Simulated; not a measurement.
## KTaSe3: single-point calculation

The run: single-point calculation of KTaSe3 (Pm-3m, 5 atoms in the cell). Method and program: DFT, PBE, plane waves, PAW, no spin polarisation.

The structure was made by a generator, so it may or may not be a known phase. Figures and captions count atoms from 1; the log counts them from 0 in places.

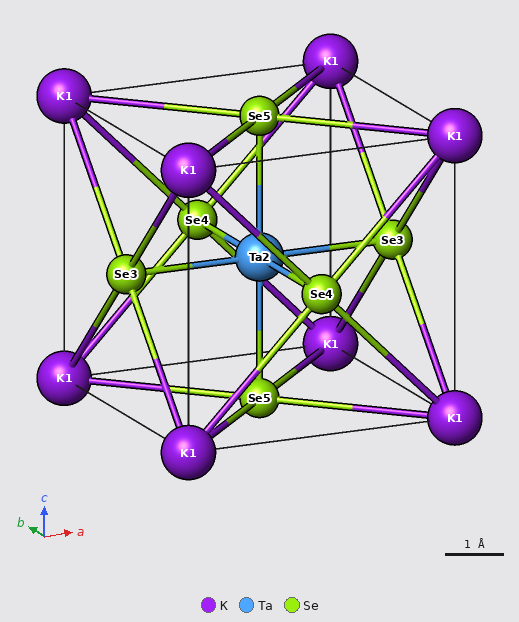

**Figure 1.** The input geometry (ball-and-stick view of the cell of the calculation, seen slightly off an axis; atoms are numbered from 1 in the order of the input). An atom can appear more than once, as a periodic image.

### Input file
```yaml
crystal:
  lattice:
    - [5.1145123448, 0.0, 0.0]
    - [0.0, 5.1145123448, 0.0]
    - [0.0, 0.0, 5.1145123448]
  atoms:
    - { symbol: K, position: [0.0, 0.0, 0.0] }
    - { symbol: Ta, position: [0.5, 0.5, 0.5] }
    - { symbol: Se, position: [0.0, 0.5, 0.5] }
    - { symbol: Se, position: [0.5, 0.0, 0.5] }
    - { symbol: Se, position: [0.5, 0.5, 0.0] }
basis:
  ecutwfc: 420
  precision: f64
kpoints:
  mp_grid: { grid: [8, 8, 8] }
hamiltonian:
  xc: pbe
scf:
  occupations: { method: gaussian, width: 0.1 }
  eigensolver: { kind: davidson }
output:
  forces: true
  eigenvalues: true
  stress: true
```

Command:
```bash
dft run input.yaml --threads 1 --pin off --max-ram 2560MiB --backend cpu --events-out ev --progress --plain --runs-dir out
```

### Log
```
Engine: dft, x86_64-unknown-linux-gnu
Pseudopotentials: kind: paw
Pseudopotential: K, paw, valence charge 9, recommended cutoff 420 eV (normal), K.paw
Pseudopotential: Ta, paw, valence charge 13, recommended cutoff 420 eV (normal), Ta.paw
Pseudopotential: Se, paw, valence charge 16, recommended cutoff 420 eV (normal), Se.paw
Functional definition: PBE
  parameter kappa = 0.804
  parameter beta = 0.06672455060314922
  exchange = pbe_x(kappa = kappa, mu = beta*pi^2/3)
  correlation = pbe_c(beta = beta)
Crystal: 5 atoms, lattice volume = 133.787 Å³
Basis set: ecut = 420 eV, 2601 PW (Γ), exchange–correlation on 72×72×72 points (8 copies of the dense FFT grid, shifted against one another)
Bands: 42, of which v1, the nominal top of the filled ones, is band 35 counted from 1 (34 counted from 0)
Symmetry: 48 space group operations
Space group: Pm-3m (ITA 221), of the structure as read, at distance tolerance 5.1e-5 Å
k-points: 35 of 512
Non-local potential: K, projectors of the file, l = 0: 3, l = 1: 2, l = 2: 2
Non-local potential: Ta, projectors of the file, l = 0: 3, l = 1: 2, l = 2: 2, l = 3: 1
Non-local potential: Se, projectors of the file, l = 0: 2, l = 1: 2, l = 2: 3, l = 3: 1
PAW form: soft (Blöchl's): semilocal exchange-correlation on the pseudo side does not see the compensation charge
PAW one-centre angular grid: K, 110 points (default); XC on 64 Gauss nodes
PAW one-centre angular grid: Ta, 590 points (default); XC on 64 Gauss nodes
PAW one-centre angular grid: Se, 590 points (default); XC on 64 Gauss nodes
Initial density: superposition of atomic densities (neutral atoms: chi_scale 0, normalization atom), corrected by the library's trained network
Initial wavefunctions: pseudopotential atomic-orbital guess
Functional: x = pbe(κ = 0.804, μ = 0.2195149727645171), c = pbe(β = 0.06672455060314922)
SCF iter   1: F=—  HF=-27881.100026 eV  |F-HF|=—  |Δ(HF+E_count)|=         —  Δρ=2.20e-3  dr2=1.02e-2  ethr=1.77e-3  ⟨swp⟩=8.6  Hψ=5830  notcnv=0
preconditioner: auto → LDOS  [metal: Δε(μ)=0.038 eV  Ē_g=9.982 eV  σ=0.100 eV  W_gap=0.21  n_scr=26 (ndim 8)  ℏωp=17.6 eV  f_vac=0.063  D(μ)=2.44/eV (n_scr^D=18)  β→1.0]
SCF iter   2: F=—  HF=-27881.100169 eV  |F-HF|=—  |Δ(HF+E_count)|=   1.43e-4  Δρ=9.37e-4  dr2=3.20e-3  ethr=1.45e-5  ⟨swp⟩=3.4  Hψ=3330  notcnv=0  defer=4
iter 3 solved again at ethr=1.01e-8 eV; its pass at ethr=4.57e-6 eV (dr2=7.08e-6 eV) is discarded
SCF iter   3: F=—  HF=-27881.099745 eV  |F-HF|=—  |Δ(HF+E_count)|=   4.25e-4  Δρ=6.92e-5  dr2=4.50e-6  ethr=1.01e-8  ⟨swp⟩=5.1  Hψ=8266  notcnv=0  defer=2
eigensolver tolerance schedule: the retry pair's looser diagonalisation over-reported the residual by 0.58 of it (diagonalisation noise at 0.58 of the residual, at the tolerance the schedule requests for it); recorded, not acted on — ethr = c·dr2/N_el stays at c = 1.0e-1
SCF iter   4: F=—  HF=-27881.099703 eV  |F-HF|=—  |Δ(HF+E_count)|=   4.17e-5  Δρ=3.54e-5  dr2=2.60e-6  ethr=6.42e-9  ⟨swp⟩=4.1  Hψ=4272  notcnv=0  defer=3
SCF iter   5: F=—  HF=-27881.099702 eV  |F-HF|=—  |Δ(HF+E_count)|=   5.80e-7  Δρ=9.96e-6  dr2=1.04e-7  ethr=3.72e-9  ⟨swp⟩=3.0  Hψ=3694  notcnv=0  defer=1
SCF iter   6: F=-27881.099703 eV  HF=-27881.099703 eV  |F-HF|=3.69e-9  |Δ(HF+E_count)|=   2.25e-7  Δρ=2.08e-6  dr2=5.02e-9  ethr=1.49e-10  ⟨swp⟩=3.0  Hψ=3773  notcnv=0
SCF 1 converged in 6 iterations: F = -27881.099703 eV  dr2 = 5.02e-9
  Residual-converged pass: ⟨swp⟩=3.0  Hψ=2776  notcnv=0  max |occ|·‖R‖ = 6.6e-6 eV (tolerance 6.7e-6 eV)  dr2=4.88e-9  dr2_onsite=1.60e-10  max |Δocc| = 3.8e-11
  greatest PAW one-centre occupation: 1.000 electrons in one spin orbital (limit 2), on the Se atom at site 4 (counted from 0), in its partial waves of l = 2
SCF converged after 6 iterations
Free energy (F): -27881.099703 eV
Harris-Foulkes:  -27881.099703 eV  (|F-HF|=3.69e-9)
Internal energy: -27881.085372 eV  (E = F + TS)
E sigma→0 (E₀):  -27881.092537 eV
Entropy (-TS):   -0.014331 eV (-2.866 meV/atom)
Fermi energy:    7.932576 eV
--- Per-component energies (eV) ---
  E_band       = -1483.566197
  E_kinetic    = 974.750294
  E_local      = -9548.882375  (includes V_loc(G=0)·N_el)
  E_nonlocal   = -1762.668349
  E_hartree    = 4499.537066
  E_xc         = -666.266126
  E_vxc        = -663.469222  (∫ρ·V_xc dr)
  E_paw        = -14910.755042  (= ΣΔE_a)
  E_vpaw       = 517.631641  (= ΣTr[D̂ρ^β])
  E_aug_tail   = -0.001626  (compensation charges beyond the density's cutoff)
  E_ewald      = -6466.799214
  E_smearing   = -0.014331  (= −TS)
  E_closure    = -0.000000  (closes the sum)
  Σ components = -27881.099703   (vs F -27881.099703, Δ=0.00e0)
--- Forces (eV/Å), atoms counted from 1 ---
  atom   1  K     -0.00000000    -0.00000000     0.00000000
  atom   2  Ta     0.00000000     0.00000000    -0.00000000
  atom   3  Se     0.00000000     0.00000000     0.00000000
  atom   4  Se     0.00000000     0.00000000    -0.00000000
  atom   5  Se     0.00000000     0.00000000     0.00000000
  max |Σ_I F_I| component: 9.60e-30 eV/Å
--- Stress (GPa, compression-positive) ---
       -0.000229      -0.000000       0.000000
        0.000000      -0.000229       0.000000
       -0.000000      -0.000000      -0.000229
  P = ⅓ Tr σ = -0.0002 GPa (-0.002 kbar)
--- Band table (eV; the first three rows and the last of 35) ---
  k-point 0: bands = ["-61.4079", "-39.3463", "-39.3463", "-39.3460", "-39.3174", "-39.3174", "-39.3174", "-39.3153", "-39.3153", "-39.3153", "-39.2804", "-39.2804", "-39.2804", "-39.2798", "-39.2798", "-39.2790", "-27.8631", "-27.8631", "-27.8631", "-22.0698", "-5.7370", "-5.5652", "-5.5652", "-5.5652", "-4.4806", "-4.4806", "4.1114", "4.1114", "4.1114", "6.7336", "6.7336", "6.7336", "7.2205", "7.2205", "7.2205", "7.3919", "7.3919", "7.3919", "9.2626", "9.2626", "10.4844", "11.6658"]
  k-point 1: bands = ["-61.4079", "-39.3465", "-39.3463", "-39.3460", "-39.3174", "-39.3173", "-39.3173", "-39.3154", "-39.3154", "-39.3153", "-39.2804", "-39.2804", "-39.2804", "-39.2798", "-39.2798", "-39.2790", "-27.8631", "-27.8631", "-27.8629", "-22.0697", "-5.7562", "-5.5646", "-5.5646", "-5.5014", "-4.4779", "-4.4722", "3.8996", "4.1402", "4.1402", "6.2629", "6.2629", "6.6485", "6.7933", "7.1562", "7.1562", "7.2281", "8.0054", "8.0054", "9.2693", "9.7065", "10.8356", "12.0791"]
  k-point 2: bands = ["-61.4078", "-39.3471", "-39.3463", "-39.3461", "-39.3174", "-39.3171", "-39.3171", "-39.3156", "-39.3156", "-39.3153", "-39.2804", "-39.2804", "-39.2804", "-39.2798", "-39.2797", "-39.2791", "-27.8630", "-27.8630", "-27.8622", "-22.0695", "-5.7941", "-5.5632", "-5.5632", "-5.3422", "-4.4714", "-4.4613", "3.3952", "4.2282", "4.2282", "5.6645", "5.6645", "6.0221", "6.4603", "7.1325", "7.1325", "7.2464", "8.8244", "8.8244", "9.2822", "9.9669", "11.7683", "12.7679"]
  k-point 34: bands = ["-61.4078", "-39.3480", "-39.3480", "-39.3480", "-39.3166", "-39.3166", "-39.3166", "-39.3162", "-39.3162", "-39.3162", "-39.2807", "-39.2803", "-39.2803", "-39.2795", "-39.2795", "-39.2795", "-27.8606", "-27.8606", "-27.8606", "-22.0683", "-5.5832", "-5.5832", "-5.5832", "-4.4253", "-4.4253", "-4.4253", "1.2685", "3.3677", "3.3677", "3.6765", "3.6765", "3.6765", "8.0919", "8.0919", "8.0919", "10.0248", "10.0248", "10.0248", "11.5184", "13.0274", "13.0274", "13.0274"]
```

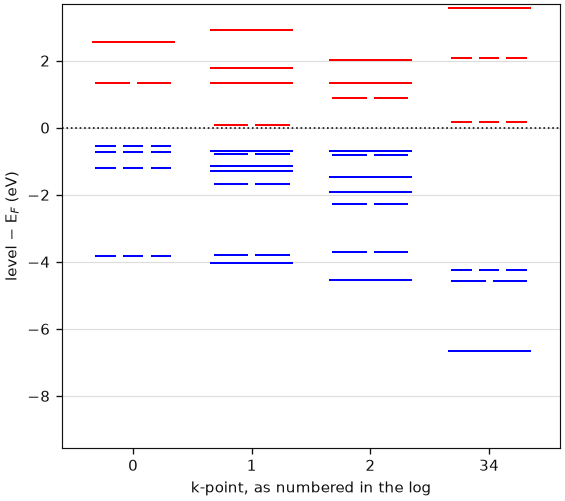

**Figure 2.** Kohn–Sham levels near the Fermi level (dotted) at the few k-points that the log prints; levels within 0.02 eV of each other stand side by side. The system is metallic on the full mesh.

### Results in brief

```tsv
quantity	value
outcome	converged
space group (tolerance 0.01 Å)	Pm-3m (221)
electrons treated	70
free energy	−27881.0997 eV
Fermi energy	7.933 eV
gap on the k-point mesh	none (metallic)
pressure	0.00 GPa
largest force (length of the vector)	under 0.001 eV/Å
hardware	1 thread of Intel Xeon (Sapphire Rapids), 16 GiB of memory available, shared host
wall time	9.8 s
peak memory	0.5 GiB
```

Settings chosen away from the usual ones: scf.eigensolver.kind set to davidson; basis.precision set to f64. Spin–orbit coupling is left out, which matters for Ta.
